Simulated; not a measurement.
# BaO (Fm-3m): refractive index against wavelength

The refractive index of BaO (Fm-3m) below the direct gap (1.97 eV on the mesh) is read from one computed spectrum, n = √(Re ε).

It takes space group Fm-3m (No. 225, cubic). Conventional cell: a = 5.500 Å, b = 5.500 Å, c = 5.500 Å, α = 90.00°, β = 90.00°, γ = 90.00°. Ba on site a is surrounded by 6 O at 2.75 Å. O on site b is surrounded by 6 Ba at 2.75 Å.

Method: PBE, independent particles, k-mesh 8×8×8 with interpolation inside its cells, Gaussian parameter 0.15 eV.

Launch of the response step: `dft run input.yaml --threads 4 --pin off --max-ram 8192MiB --backend cpu --events-out ev --progress --plain --runs-dir out`. The run took 3 s, on 4 threads of Intel(R) Xeon(R) Platinum 8375C CPU @ 2.90GHz (Ice Lake) (shared host).

| wavelength (nm) | photon energy E (eV) | n |
| --- | --- | --- |
| 3000 | 0.413 | 2.1015 |
| 2000 | 0.620 | 2.1058 |
| 1550 | 0.800 | 2.1111 |
| 1310 | 0.946 | 2.1167 |
| 1064 | 1.165 | ? |

In the single-oscillator model n² − 1 = E₀E_d/(E₀² − E²), so 1/(n² − 1) = E₀/E_d − E²/(E₀E_d) is linear in E².

Working, on the rows shown:

| x = E² (eV²) | y = 1/(n² − 1) |
| --- | --- |
| 0.170801 | 0.292714 |
| 0.384302 | 0.291172 |
| 0.639837 | 0.28929 |
| 0.895757 | 0.287322 |

Means: x̄ = 0.52267, ȳ = 0.29012. Σ(x − x̄)(y − ȳ) = -0.0022, Σ(x − x̄)² = 0.2959. Slope = -0.0022 / 0.2959 = -0.007434; intercept = ȳ − slope · x̄ = 0.29401. Turned back into n, the line misses the rows shown by at most 0.0001.

Task: Predict the last column of the withheld row from the fit.

Result: At x = 1.3578 the line gives y = 0.28392, that is 2.1265. The run gave 2.1273, so the extrapolation is off by 0.00076, 3 % of the range in the table.

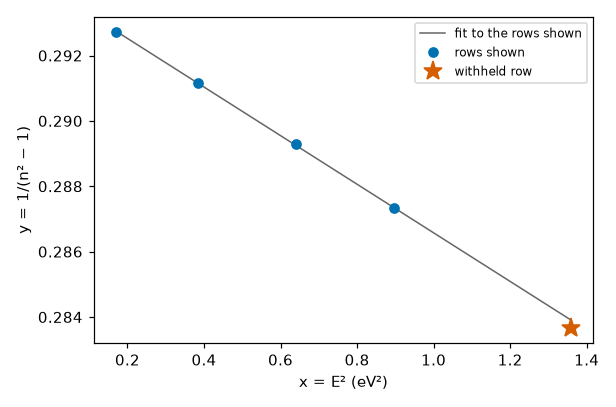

Refitted with all rows, the slope is -0.007638 and the intercept 0.2941. These give E₀ = √(intercept/−slope) = 6.21 eV and E_d = E₀/intercept = 21.1 eV; E₀ is 3.2 times the direct gap. The electronic limit at long wavelengths, without lattice vibrations, is n = √(1 + 1/intercept) = 2.098. The cell comes from an older database entry, whose edges can be off by a per cent or so. Excitons are left out and so are local fields; PBE gaps are as a rule too small. Spin-orbit coupling is left out.
